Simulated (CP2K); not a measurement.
# PBE/def2-TZVP run of S2O (Disulfur monoxide)

Aim: the energy change on altering one bond length of S2O (Disulfur monoxide) at PBE/def2-TZVP, from 2 runs. 

Program for the calculation: CP2K 2026.2.

1 further run of the same task is left out (set aside as unsound or not needed).

**Measured values to compare with.**

From NIST CCCBDB, for the gas: dipole moment 1.47 D.

The runs below are set against these values where they give the same quantity.

### 1 The structure to begin with

S2O: 3 atoms, total charge 0, spin state singlet. SMILES: `O=S=S`. Geometry: relaxed at PBE0-D4/def2-TZVP.

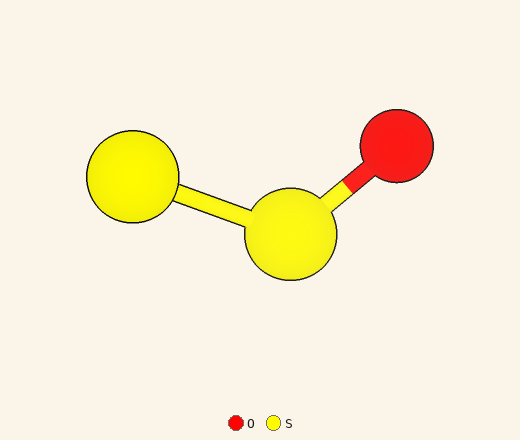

The structure, seen from a chosen angle (oxygen red, sulfur yellow).

### 2 A single-point energy at PBE/def2-TZVP

run.inp reads:

```
&GLOBAL
   PROJECT run
   RUN_TYPE ENERGY
   PRINT_LEVEL MEDIUM
&END GLOBAL

&FORCE_EVAL
   METHOD Quickstep
   &DFT
      BASIS_SET_FILE_NAME ./def2_tzvp.basis
      POTENTIAL_FILE_NAME POTENTIAL
      &QS
         METHOD GAPW
         EPS_DEFAULT 1.0E-10
      &END QS
      &MGRID
         CUTOFF 280
         REL_CUTOFF 50
         NGRIDS 4
      &END MGRID
      # isolated system
      &POISSON
         PERIODIC NONE
         POISSON_SOLVER MULTIPOLE
      &END POISSON
      &SCF
         SCF_GUESS ATOMIC
         EPS_SCF 1.0E-06
         MAX_SCF 30
         &OT
            MINIMIZER DIIS
            PRECONDITIONER FULL_ALL
         &END OT
         &OUTER_SCF
            EPS_SCF 1.0E-06
            MAX_SCF 8
         &END OUTER_SCF
      &END SCF
      &XC
         &XC_FUNCTIONAL
            &GGA_X_PBE
            &END GGA_X_PBE
            &GGA_C_PBE
            &END GGA_C_PBE
         &END XC_FUNCTIONAL
      &END XC
      &PRINT
         &MOMENTS
            PERIODIC F
            REFERENCE COM
            MAX_MOMENT 1
         &END MOMENTS
         &MO_CUBES
            NLUMO 1
            NHOMO -1
            WRITE_CUBE F
         &END MO_CUBES
         &LOWDIN ON
         &END LOWDIN
         &HIRSHFELD OFF
         &END HIRSHFELD
      &END PRINT
   &END DFT
   &SUBSYS
      # vacuum box
      &CELL
         ABC 8.5 9.2 8.1
         PERIODIC NONE
      &END CELL
      &COORD
         O      4.927440     5.701265     4.617640
         S      5.004930     4.291735     4.273410
         S      3.495070     3.498735     3.482360
      &END COORD
      &KIND O
         BASIS_SET def2-TZVP
         POTENTIAL ALL
         LEBEDEV_GRID 194
         RADIAL_GRID 100
      &END KIND
      &KIND S
         BASIS_SET def2-TZVP
         POTENTIAL ALL
         LEBEDEV_GRID 194
         RADIAL_GRID 100
      &END KIND
   &END SUBSYS
&END FORCE_EVAL
```

Launch:

```console
OMP_NUM_THREADS=1 cp2k.psmp -i run.inp > run.out 2>&1
```

The log of the run:

```text
CP2K| version string:                                       CP2K version 2026.2
[...]
 GLOBAL| Method name                                                        CP2K
[...]
 GLOBAL| Run type                                                         ENERGY
[...]
 DFT| Spin restricted Kohn-Sham (RKS) calculation                            RKS
 DFT| Multiplicity                                                             1
[...]
 DFT| Charge                                                                   0
[...]
 FUNCTIONAL| GGA_X_PBE:
[...]
 FUNCTIONAL| GGA_C_PBE:
[...]
 QS| Method:                                                                GAPW
[...]
 QS| Density cutoff [a.u.]:                                                140.0
[...]
 QS| Relative density cutoff [a.u.]:                                        25.0
[...]
                             - Atoms:                                          3
[...]
                             - Spherical basis functions:                    105
[...]
 Number of electrons:                                                         40
[...]
     1 OT DIIS     0.15E+00    1.1     0.30857139      -849.1909273221 -8.49E+02
[...]
    15 OT DIIS     0.15E+00    1.0     0.00000049      -871.2473161253 -1.16E-10
  *** SCF run converged in    15 steps ***
[...]
  Overlap energy of the core charge distribution:               0.00000099133518
  Self energy of the core charge distribution:               -416.79710448554869
  Core Hamiltonian energy:                                   -462.97062019866166
  Hartree energy:                                              65.02063147190917
  Exchange-correlation energy:                                -11.23377113426265
[...]
                     Mulliken Population Analysis
 #  Atom  Element  Kind  Atomic population                           Net charge
       1     O        1          8.289246                             -0.289246
       2     S        2         15.603173                              0.396827
       3     S        2         16.107581                             -0.107581
 # Total charge                             40.000000                 -0.000000
[...]
  Dipole moment [Debye]
    X=  0.3861332E+00 Y= -0.1258303E+01 Z= -0.1849317E+00  Total=      1.3291444
[...]
 HOMO - LUMO gap [eV] :    2.201420
 ENERGY| Total FORCE_EVAL ( QS ) energy [hartree]           -871.247316125303087
[...]
```

Run time: 51 s. Hardware: 1 thread of Intel Xeon Platinum 8488C (Sapphire Rapids), shared host; peak memory 0.46 GiB.

### 3 The distorted shape at the same level

qs.inp reads:

```
&GLOBAL
  PROJECT qs
  RUN_TYPE ENERGY
  PRINT_LEVEL MEDIUM
&END GLOBAL

&FORCE_EVAL
  METHOD QS
  &DFT
    BASIS_SET_FILE_NAME ./def2_tzvp.basis
    POTENTIAL_FILE_NAME POTENTIAL
    &QS
      METHOD GAPW
      EPS_DEFAULT 1.0E-10
    &END QS
    &MGRID
      CUTOFF 280
      REL_CUTOFF 50
      NGRIDS 4
    &END MGRID
    # no periodic images
    &POISSON
      PERIODIC NONE
      POISSON_SOLVER MULTIPOLE
    &END POISSON
    # SCF settings
    &SCF
      SCF_GUESS ATOMIC
      EPS_SCF 1.0E-06
      MAX_SCF 40
      &OT
        MINIMIZER DIIS
        PRECONDITIONER FULL_ALL
      &END OT
      &OUTER_SCF
        EPS_SCF 1.0E-06
        MAX_SCF 5
      &END OUTER_SCF
    &END SCF
    # exchange and correlation
    &XC
      &XC_FUNCTIONAL
        &GGA_X_PBE
        &END GGA_X_PBE
        &GGA_C_PBE
        &END GGA_C_PBE
      &END XC_FUNCTIONAL
    &END XC
    # extra output
    &PRINT
      &MOMENTS
        PERIODIC F
        REFERENCE COM
        MAX_MOMENT 1
      &END MOMENTS
      &MO_CUBES
        NLUMO 5
        NHOMO -1
        WRITE_CUBE F
      &END MO_CUBES
      &LOWDIN ON
      &END LOWDIN
      &HIRSHFELD OFF
      &END HIRSHFELD
      &MO_MOLDEN ON
        NDIGITS 8
        NLUMO 5
      &END MO_MOLDEN
    &END PRINT
  &END DFT
  # structure
  &SUBSYS
    # vacuum box
    &CELL
      ABC 8.5 9.9 8.3
      PERIODIC NONE
    &END CELL
    &COORD
      O      0.412887     1.908753     0.665277
      S      0.529120    -0.205510     0.148940
      S     -0.980740    -0.998510    -0.642110
    &END COORD
    &TOPOLOGY
      &CENTER_COORDINATES
      &END CENTER_COORDINATES
    &END TOPOLOGY
    &KIND O
      BASIS_SET def2-TZVP
      POTENTIAL ALL
      LEBEDEV_GRID 194
      RADIAL_GRID 100
    &END KIND
    &KIND S
      BASIS_SET def2-TZVP
      POTENTIAL ALL
      LEBEDEV_GRID 194
      RADIAL_GRID 100
    &END KIND
  &END SUBSYS
&END FORCE_EVAL
```

Launch:

```console
OMP_NUM_THREADS=1 cp2k.psmp -i qs.inp -o qs.out
```

The log of the run:

```text
CP2K| version string:                                       CP2K version 2026.2
[...]
 GLOBAL| Method name                                                        CP2K
[...]
 GLOBAL| Run type                                                         ENERGY
[...]
 DFT| Spin restricted Kohn-Sham (RKS) calculation                            RKS
 DFT| Multiplicity                                                             1
[...]
 DFT| Charge                                                                   0
[...]
 FUNCTIONAL| GGA_X_PBE:
[...]
 FUNCTIONAL| GGA_C_PBE:
[...]
 QS| Method:                                                                GAPW
[...]
 QS| Density cutoff [a.u.]:                                                140.0
[...]
 QS| Relative density cutoff [a.u.]:                                        25.0
[...]
                             - Atoms:                                          3
[...]
                             - Spherical basis functions:                    105
[...]
 Number of electrons:                                                         40
[...]
     1 OT DIIS     0.15E+00    1.4     0.40240319      -833.5768053777 -8.34E+02
[...]
    30 OT DIIS     0.15E+00    1.1     0.00000068      -871.1207430513 -1.24E-09
  *** SCF run converged in    30 steps ***
[...]
  Overlap energy of the core charge distribution:               0.00000015965007
  Self energy of the core charge distribution:               -416.79710448554869
  Core Hamiltonian energy:                                   -463.63908750657396
  Hartree energy:                                              65.64363891202591
  Exchange-correlation energy:                                -11.02918797785254
[...]
 WARNING : did not converge in ot_eigensolver
 number of iterations          299  exceeded maximum
 current gradient / target gradient   1.6402907963249219E-004  /    1.0000000000000001E-005
[...]
                     Mulliken Population Analysis
 #  Atom  Element  Kind  Atomic population                           Net charge
       1     O        1          8.347381                             -0.347381
       2     S        2         15.709068                              0.290932
       3     S        2         15.943551                              0.056449
 # Total charge                             40.000000                  0.000000
[...]
  Dipole moment [Debye]
    X= -0.4322124E+00 Y= -0.3499430E+01 Z= -0.1102016E+01  Total=      3.6942190
[...]
 WARNING : did not converge in ot_eigensolver
 number of iterations          299  exceeded maximum
 current gradient / target gradient   1.6402916875196439E-004  /    1.0000000000000001E-005
[...]
 HOMO - LUMO gap [eV] :    0.232642
 ENERGY| Total FORCE_EVAL ( QS ) energy [hartree]           -871.120743051268050
[...]
```

Wall time 83 s (1 thread of Intel Xeon Platinum 8488C (Sapphire Rapids), shared host); peak memory 0.5 GiB.

### 4 What came out

At PBE/def2-TZVP:

```
                                                         quantity          value
                                        first shape: total energy  -871.24732 Eh
                                       first shape: dipole moment         1.33 D
                                         first shape: HOMO energy       -6.79 eV
                                         first shape: LUMO energy       -4.59 eV
                                       first shape: HOMO–LUMO gap        2.20 eV
                                    distorted shape: total energy  -871.12074 Eh
                                   distorted shape: dipole moment         3.69 D
                                     distorted shape: HOMO energy       -6.07 eV
                                     distorted shape: LUMO energy       -5.84 eV
                                   distorted shape: HOMO–LUMO gap        0.23 eV
energy change with the O1–S2 bond stretched from 1.453 to 2.180 Å       3.444 eV
```

**Reading.** With the O1–S2 bond stretched from 1.453 to 2.180 Å the energy rises by 3.44 eV (332 kJ/mol). The first shape isn't relaxed at this level, so the change isn't measured from a minimum. A restricted reference can't describe the breaking bond well at this length. The measured dipole moment is 1.47 D (NIST CCCBDB); the computed value is 0.14 D (10 %) too low.
